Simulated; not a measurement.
## F_i (4-fold void) in ZnF2 (P4_2/mnm): charge-transition levels and formation energies

Charge states of F_i (4-fold void) in ZnF2 (P4_2/mnm), set against the band edges. Model: a cell of 72 host atoms with 1 F put in.

Method: place-levels on PBEsol runs: charge-transition levels and formation energies with image-charge correction and potential alignment at the atomic sites.

**1. Starting point**

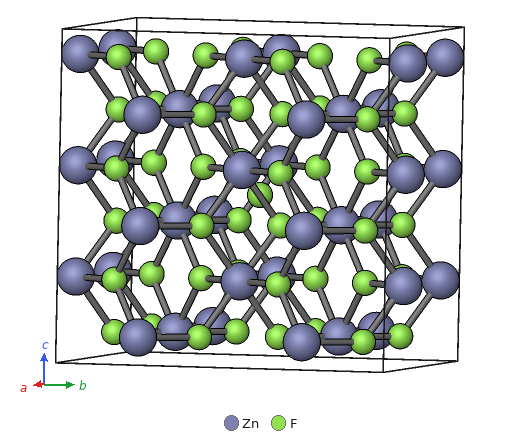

Start, viewed slightly off an axis; zinc blue, fluorine green. Some periodic images of atoms are drawn too.

The cell holds 73 atoms: 24 Zn and 49 F. Its edges and angles: a = 9.434 Å, b = 9.434 Å, c = 9.386 Å, α = 90.0°, β = 90.0°, γ = 90.0°. It derives from ZnF2 (space group P4_2/mnm). Nearest the centre at fractional (0.250, 0.000, 0.250): F73 at 0.00 Å, F27 at 1.88 Å, F11 at 1.88 Å, F4 at 1.88 Å, F24 at 1.88 Å, Zn8 at 2.48 Å, Zn1 at 2.48 Å, Zn19 at 2.48 Å.

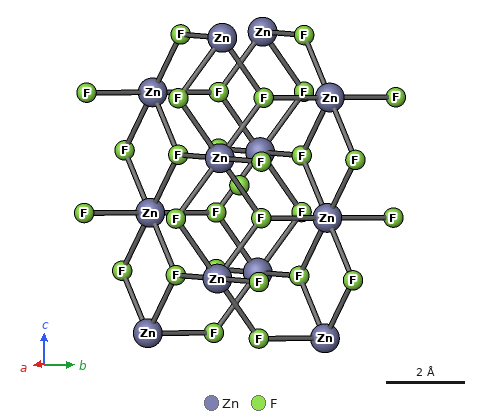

The atoms within 5 Å of the centre.

Known beforehand: the electronic dielectric constant, (2.57, 2.57, 2.68), and the static one, (8.79, 8.79, 6.75), from a response run on this crystal (DFPT, PBEsol) at that run's own cell.

The cell's shortest repeat is 9.4 Å.

**2. What was run first**

Levels follow from differences of total energies between charge states, each relaxed by itself.

Each atom starts 0.05 Å or so off its site in a random direction: a symmetric start keeps its symmetry, and would miss off-centre moves and Jahn–Teller distortions. Forces are taken at one point at (¼, ¼, ¼). The cell holds 1 electron more than the neutral one, with a uniform background that keeps it neutral on the whole.

The sampling was tested on the host first: at the k-points planned (1x1x1 shifted 0.25 0.25 0.25) its energy lies 0.000 eV an atom from the dense-mesh value, under the bound of 0.02 eV set for this test; that bounds the host's error, not the defect's.

One of the inputs; charge, spin and start change from state to state.

qm1.relax/input.yaml reads:

```yaml
crystal:
  lattice:
    - [9.43438626, 0.0, 0.0]
    - [0.0, 9.43438626, 0.0]
    - [0.0, 0.0, 9.38579051]
  atoms:
    - { symbol: Zn, position: [0.25, 0.25, 0.16666667] }
    - { symbol: Zn, position: [0.0, 0.0, 0.0] }
[... 1 atom line left out ...]
    - { symbol: F, position: [0.40191806, 0.09808194, 0.16666667] }
    - { symbol: F, position: [0.15191806, 0.15191806, 0.0] }
[... 1 atom line left out ...]
    - { symbol: Zn, position: [0.25, 0.25, 0.5] }
    - { symbol: Zn, position: [0.0, 0.0, 0.33333333] }
    - { symbol: F, position: [0.34808194, 0.34808194, 0.33333333] }
    - { symbol: F, position: [0.40191806, 0.09808194, 0.5] }
    - { symbol: F, position: [0.15191806, 0.15191806, 0.33333333] }
[... 7 atom lines left out ...]
    - { symbol: Zn, position: [0.25, 0.75, 0.16666667] }
[... 1 atom line left out ...]
    - { symbol: F, position: [0.34808194, 0.84808194, 0.0] }
[... 2 atom lines left out ...]
    - { symbol: F, position: [0.09808194, 0.90191806, 0.16666667] }
    - { symbol: Zn, position: [0.25, 0.75, 0.5] }
[... 1 atom line left out ...]
    - { symbol: F, position: [0.34808194, 0.84808194, 0.33333333] }
[... 1 atom line left out ...]
    - { symbol: F, position: [0.15191806, 0.65191806, 0.33333333] }
    - { symbol: F, position: [0.09808194, 0.90191806, 0.5] }
[... 7 atom lines left out ...]
    - { symbol: Zn, position: [0.5, 0.0, 0.0] }
[... 5 atom lines left out ...]
    - { symbol: Zn, position: [0.5, 0.0, 0.33333333] }
[... 15 atom lines left out ...]
    - { symbol: F, position: [0.59808194, 0.90191806, 0.16666667] }
[... 12 atom lines left out ...]
    - { symbol: F, position: [0.25, 0.0, 0.25] }
  host:
    repeats: [2, 2, 3]
    atoms:
      - { symbol: Zn, position: [0.5, 0.5, 0.5] }
      - { symbol: Zn, position: [0.0, 0.0, 0.0] }
      - { symbol: F, position: [0.69616388, 0.69616388, 0.0] }
      - { symbol: F, position: [0.80383612, 0.19616388, 0.5] }
      - { symbol: F, position: [0.30383612, 0.30383612, 0.0] }
      - { symbol: F, position: [0.19616388, 0.80383612, 0.5] }
total_charge: -1
basis:
  ecutwfc: 420
  xc_grid: 2
hamiltonian:
  xc: pbesol
kpoints:
  mp_grid: { grid: [1, 1, 1], shift: [0.25, 0.25, 0.25] }
scf:
  occupations: { method: fixed }
  max_iter: 60
output:
  forces: true
  charged_corrections:
    epsilon: [2.57, 2.57, 2.68]
    static_epsilon: [8.79, 8.79, 6.75]
    defect_position: [0.25, 0.0, 0.25]
relax:
  f_tol: 0.02
  max_steps: 80
  random_displacement: { amplitude: 0.05, seed: 7029 }
checkpoint:
  write: "../qm1.relax.run"
  compress: false
  write_wavefunctions: true
  write_every: 100000
```

Launch:

```
dft run input.yaml --threads 4 --pin off --max-ram 7536MiB --backend cpu --events-out ev --progress --plain --runs-dir out
```

Defect states can disperse in a cell of this size, so the energy is taken again at a 2×2×2 shifted mesh, on the relaxed structure.

The run of this state that the levels use, under PBEsol:

qm1.point/input.yaml reads:

```yaml
crystal:
  checkpoint: "../qm1.relax.run"
  host: checkpoint
total_charge: -1
basis:
  ecutwfc: 420
  xc_grid: 2
hamiltonian:
  xc: pbesol
kpoints:
  mp_grid: { grid: [2, 2, 2], shift: [0.5, 0.5, 0.5] }
scf:
  occupations: { method: fermi_dirac, width: 0.01 }
  max_iter: 60
output:
  forces: true
  eigenvalues: true
  charged_corrections:
    epsilon: [2.57, 2.57, 2.68]
    static_epsilon: [8.79, 8.79, 6.75]
    defect_position: [0.25, 0.0, 0.25]
  eigenstates: { localisation: true }
  populations: true
  band_densities: [{ bands: [v1, v1] }, { bands: [c1, c1] }]
  write_density: true
  write_potential: true
  volumetric_format: npy
  elf: true
checkpoint:
  read: "../qm1.relax.run"
  write: "../qm1.point.run"
  compress: false
  write_wavefunctions: false
  write_every: 100000
```

Relaxations under PBEsol at one point at (¼, ¼, ¼); times on 4 threads of Arm Neoverse V1, shared host:

```
charge  moment (μB)  occupations        outcome  steps  largest displacement against the far atoms (Å)     time
    −1            0        fixed      converged      8                                            0.77  2.7 min
     0            1        fixed      converged     11                                            0.88  8.6 min
    +1            0        fixed  not converged      3                                               -    4 min
    +1            0  fermi-dirac      converged     15                                            1.14  9.6 min
    +1            2        fixed  not converged      8                                               -   12 min
    +1            2  fermi-dirac      converged     11                                            0.88   12 min
```

Single points under PBEsol at a 2×2×2 shifted mesh; times on 4 threads of Arm Neoverse V1, shared host:

```
charge  moment (μB)  occupations    outcome     time
    −1            0  fermi-dirac  converged  2.6 min
     0            1  fermi-dirac  converged    5 min
    +1            0  fermi-dirac  converged  4.9 min
    +1            2  fermi-dirac  converged  6.4 min
```

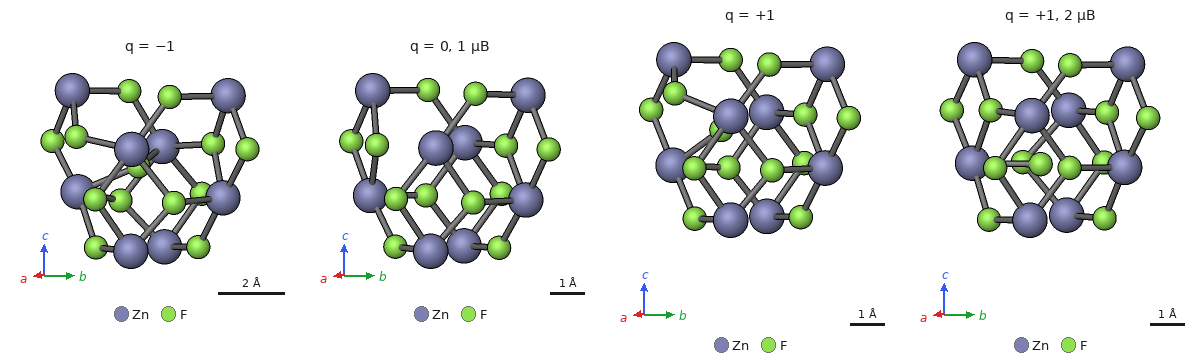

The structures near the centre after relaxation with PBEsol, by charge.

Distances (Å) from F73 to the nearest atoms after relaxation with PBEsol:

```
charge  moment (μB)       1.       2.       3.      4.      5.       6.
    −1            0  Zn 2.04  Zn 2.18  Zn 2.23  F 2.35  F 2.38   F 2.45
     0            1   F 1.96  Zn 2.07   F 2.22  F 2.51  F 2.51   F 2.55
    +1            0  Zn 1.96   F 2.14  Zn 2.16  F 2.35  F 2.52  Zn 2.61
    +1            2   F 1.95  Zn 2.06   F 2.23  F 2.51  F 2.52   F 2.56
```

**3. place-levels, PBEsol**

A charged cell interacts with its images and the background, and its potential has another zero than the host's. place-levels removes the first by a point-charge model, screened by the static dielectric constant since the ions have relaxed around the charge, and the second by comparing potentials at atoms far from the defect.

The host is a run of the defect-free crystal in the same cutoffs, grids and k-points, so that basis and sampling errors cancel in part in the differences. Its band edges come from a run of the primitive cell that searches the zone for them. The host is run in a cell of 18 atoms on a matching mesh. Chemical potentials are energies per atom of F (F2 molecule), run with the same functional and cutoff.

levels.point.yaml reads:

```yaml
host:
  run: host.point.run
  levels_from: { run: edges.point.run }
states: [qm1.point.run, q0_M1.point.run, qp1.point.run, qp1_M2.point.run]
geometry_from:
  qm1.point.run: qm1.relax.run
  q0_M1.point.run: q0_M1.relax.run
  qp1.point.run: qp1.relax_smeared.run
  qp1_M2.point.run: qp1_M2.relax_smeared.run
  host.point.run: host.relax.run
chemical_potentials:
  F:
    energy: -797.642924
    dataset: <sha256 of the dataset>
epsilon: [2.57, 2.57, 2.68]
static_epsilon: [8.79, 8.79, 6.75]
vertical:
  - { from: qm1.point.run, to: qm1.point_neutral.run }
  - { from: qp1.point.run, to: qp1.point_neutral.run }
  - { from: qp1_M2.point.run, to: qp1_M2.point_neutral.run }
```

Launch:

```
dft place-levels levels.point.yaml -- --threads 4 --pin off --max-ram 7536MiB
```

Numbers of over 12 decimals in the logs are rounded to 6 here.

What it wrote:

```text
[... repeated set-up lines and file paths are left out, and long positions are rounded to six places ...]
(+1/0) 0.000 eV above the valence edge (-0.158 eV without the band-filling correction), 3.453 eV under the conduction edge
(0/-1) 0.274 eV above the valence edge, 3.179 eV under the conduction edge
formation energy of charge +1: +1.358 eV with the Fermi level at the valence edge
formation energy of charge 0: +1.358 eV with the Fermi level at the valence edge
formation energy of charge -1: +1.633 eV with the Fermi level at the valence edge
vertical -1 to 0: no energy, since no alignment is typed
  the change from vertical[0].from (qm1.point.run) to vertical[0].to (qm1.point_neutral.run): by its potential at epsilon [2.57, 2.57, 2.68] it stands at 0.306 0.882 0.572, with an rms radius of about 6.8 Å (3.8 3.6 4.3 Å across the planes of the cell's [...]
vertical +1 to 0: no energy, since no alignment is typed
  the change from vertical[1].from (qp1.point.run) to vertical[1].to (qp1.point_neutral.run): by its spins about the atoms it stands at 0.355 0.869 0.326, with an rms radius of about 3.4 Å (2.1 1.7 2.0 Å across the planes of the cell's vectors); [...]
vertical +1 to 0: no energy, since no alignment is typed
  the change from vertical[2].from (qp1_M2.point.run) to vertical[2].to (qp1_M2.point_neutral.run): by its potential at epsilon [2.57, 2.57, 2.68] it stands at 0.571 0.579 0.668, with an rms radius of about 6.7 Å (3.9 4.4 3.2 Å across the planes of the cell's [...]
  edges by pbesol of host.levels_from (edges.point.run), its mesh sampled to repeats of 28.16 Å (the valence edge +0.059 eV and the conduction edge -0.673 eV from those of the host's own run), gap 3.453 eV; the host is sampled to repeats of 26.62 Å
[...]
of states[1] (q0_M1.point.run): its displacements don't fall off away from the defect: farther atoms stand 0.036 Å off the host's places. [...]
  of states[0] (qm1.point.run): it parts from the run at its places by a charge that spreads by about 4.3 Å along one vector (1.6 Å or more is wide), by its potential at epsilon [2.57, 2.57, 2.68], taken for that of held ions (one typed too small widens it), [...]
  of states[2] (qp1.point.run): it parts from the run at its places by a charge that spreads by about 2.1 Å along one vector (1.6 Å or more is wide), by the spins about the atoms, where the cell does not tell a trapped carrier from a band state. [...]
  of vertical[0].from (qm1.point.run): its displacements don't fall off away from the defect: farther atoms stand 0.072 Å off the host's places. [...]
  vertical[0].to (qm1.point_neutral.run): levels filled in part (TS 0.014 eV): its energy is of no whole electron's
  of vertical[0].to (qm1.point_neutral.run): its displacements don't fall off away from the defect: farther atoms stand 0.072 Å off the host's places. [...]
  vertical[1].from (qp1.point.run): levels filled in part (TS 0.029 eV): its energy is of no whole electron's
  of vertical[1].from (qp1.point.run): its displacements don't fall off away from the defect: farther atoms stand 0.038 Å off the host's places. [...]
  vertical[1].to (qp1.point_neutral.run): levels filled in part (TS 0.007 eV): its energy is of no whole electron's
  of vertical[1].to (qp1.point_neutral.run): its displacements don't fall off away from the defect: farther atoms stand 0.038 Å off the host's places. [...]
  vertical[2].from (qp1_M2.point.run): levels filled in part (TS 0.016 eV): its energy is of no whole electron's
  of vertical[2].from (qp1_M2.point.run): its displacements don't fall off away from the defect: farther atoms stand 0.027 Å off the host's places. [...]
  of vertical[2].to (qp1_M2.point_neutral.run): its displacements don't fall off away from the defect: farther atoms stand 0.027 Å off the host's places. [...]
```

It took 0.54 s on 4 threads of Arm Neoverse V1, shared host.

Levels between the charges placed, in eV above the valence top:

```
        gap (eV)  (+1/0)  (0/−1)
PBEsol      3.45    0.00    0.27
```

Corrections by state:

```
charge  moment (μB)  image terms and alignment (eV)  band filling (eV)                               ε used  over the lowest of its charge, as the program ranks them, band filling apart (eV)
    +1          2.0                           0.185             -0.158  principal values (6.75, 8.79, 8.79)                                                                              0.000
     0          1.0                           0.000                  -                                    -                                                                              0.000
    −1          0.0                           0.107                  -  principal values (6.75, 8.79, 8.79)                                                                              0.000
    +1          0.0                           0.120                  -  principal values (6.75, 8.79, 8.79)                                                                              0.108
```

The charged structures listed were also run neutral, and place-levels reads from each pair, by the potential or the spins, how wide the charge is by which they differ; that can be the carrier of either run.

```
charge  rms radius (Å)  spread where it is widest against the cell (Å)  wide from (Å)  reading
    +1             6.7                                            4.43           1.63     wide
    −1             6.8                                            4.28           1.63     wide
```

The neutral runs of these pairs need not share the spin of the lowest neutral state, and very wide values only mean spread over the cell.

From the program's caveats on the states, each cut to its opening words:

- charge +1 (2 μB): it parts from the run at its places by a charge that spreads by about 4.4 Å along one vector (1.6 Å or more is wide), by its potential at epsilon [2.57, 2.57, [...]
- charge +1 (2 μB): a band-filling correction moves a carrier to the host's band edge, which changes its energy by -0.158 eV
- charge +1 (2 μB): its alignment with the host at atomic sites is doubtful: the mean over the far sites moves by +0.0606 eV from their farther parts to their nearer, more than [...]
- charge +1 (2 μB): its displacements don't fall off away from the defect: farther atoms stand 0.027 Å off the host's places
- charge 0 (1 μB): its displacements don't fall off away from the defect: farther atoms stand 0.036 Å off the host's places
- charge −1: it parts from the run at its places by a charge that spreads by about 4.3 Å along one vector (1.6 Å or more is wide), by its potential at epsilon [2.57, 2.57, [...]
- charge −1: its displacements don't fall off away from the defect: farther atoms stand 0.072 Å off the host's places
- charge +1: it parts from the run at its places by a charge that spreads by about 2.1 Å along one vector (1.6 Å or more is wide), by the spins about the atoms, where the [...]
- charge +1: its alignment with the host at atomic sites is doubtful: a part of the defect, F at [0.4341, 0.7972, 0.3982], stands 2.94 Å off the defect's place or the [...]
- charge +1: its alignment with the host at atomic sites is doubtful: the mean over the far sites moves by +0.0859 eV from their farther parts to their nearer, more than [...]
- charge +1: its displacements don't fall off away from the defect: farther atoms stand 0.038 Å off the host's places

The host's formation energy from the elements is -2.298 eV per atom; it sets how far the chemical potentials can move.

Limit set by the element alone; other compounds of these elements are not counted. Chemical potentials from the elements' reference states: F 0.00 eV, Zn -6.89 eV. Formation energy by charge state (F-rich; gap 3.45 eV):

```
charge  at valence top (eV)  at conduction bottom (eV)  correction included (eV)
    +1                 1.36                       4.81                      0.03
     0                 1.36                       1.36                      0.00
    −1                 1.63                      -1.82                      0.11
```

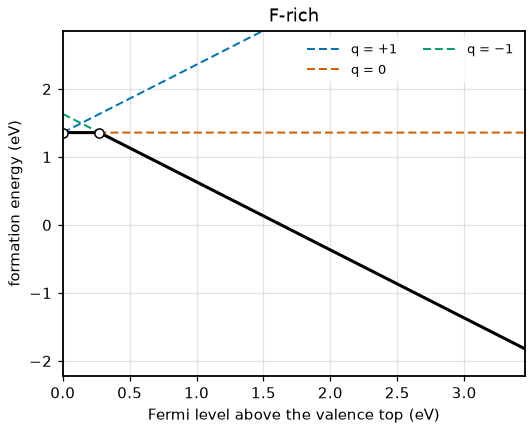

Formation energy against Fermi level; the thick line follows the lowest charge state and circles mark the transition levels.

Limit set by the element alone; other compounds of these elements are not counted. Chemical potentials from the elements' reference states: Zn 0.00 eV, F -3.45 eV. Formation energy by charge state (Zn-rich; gap 3.45 eV):

```
charge  at valence top (eV)  at conduction bottom (eV)  correction included (eV)
    +1                 4.80                       8.26                      0.03
     0                 4.80                       4.80                      0.00
    −1                 5.08                       1.63                      0.11
```

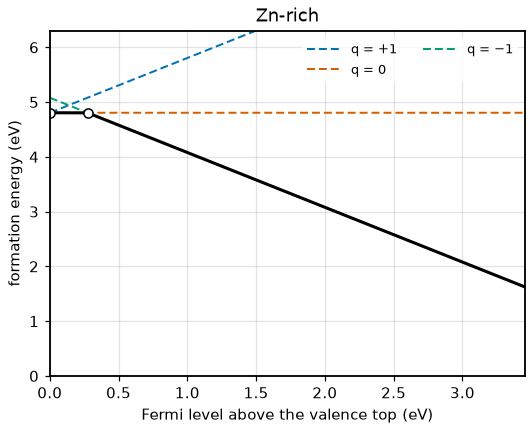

Formation energy against Fermi level; the thick line follows the lowest charge state and circles mark the transition levels.

**4. Results**

```
gap of the host                                                          : 3.45 eV (PBEsol)
level (plus 1/0)                                                         : 0.00 eV above the valence top (-0.16 eV above the valence top without the band-filling term)
level (0/minus 1)                                                        : 0.27 eV above the valence top
lowest of the charges placed, just above the valence top (0.02 eV)       : 0
lowest of the charges placed, just below the conduction bottom (0.02 eV) : −1
lowest formation energy at mid-gap of the charges run, F-rich            : -0.09 eV
lowest formation energy at mid-gap of the charges run, Zn-rich           : 3.35 eV
```

**Reading.** Of the charges placed (−1, 0 and +1), the lowest changes at 0.27 eV (0/−1) above the valence top, in a gap of 3.45 eV. Charges below −1 were not placed, so these runs say nothing of levels that involve them. States placed: +1 at 2 μB and 0 μB; 0 at 1 μB; −1 at 0 μB. Other spin states or structures, where not listed, weren't placed. The program finds carriers beyond a band edge of the host and adds a band-filling term at charge +1 (-0.16 eV); steps to such a charge show no bound level, and a defect level inside a band would be read the same way. At charge 0 and +1 the atom put in ends up to 0.9 Å from its starting place, so the name tells the start alone and the levels can join different sites. The program doubts the alignment of potentials for at least one state, a sign that the cell is small. Keep in mind: PBEsol makes the gap too small and tends to spread out bound carriers; where a gas molecule sets a chemical potential or the host's formation energy, its binding is uncorrected.

[Logs are printed without paths, hosts, clocks, repeated set-up lines and the standing remarks that a program may print on its own settings, such as how far it seeks lower states.]

[Hosts, paths, dates, database ids (printed as entryN), source tags and the programs' standing remarks are cut or masked in the printed files.]

[Where a table of states has a column of steps, it counts the stored structures, which are thinned; the runs took as many ionic steps or more.]

[A defect's name tells the site on which it was built; relaxed atoms can leave that site.]

[For some hosts the program warned that the k-mesh of the response run may be too coarse for force constants and the static dielectric constant; such warnings are not shown here.]
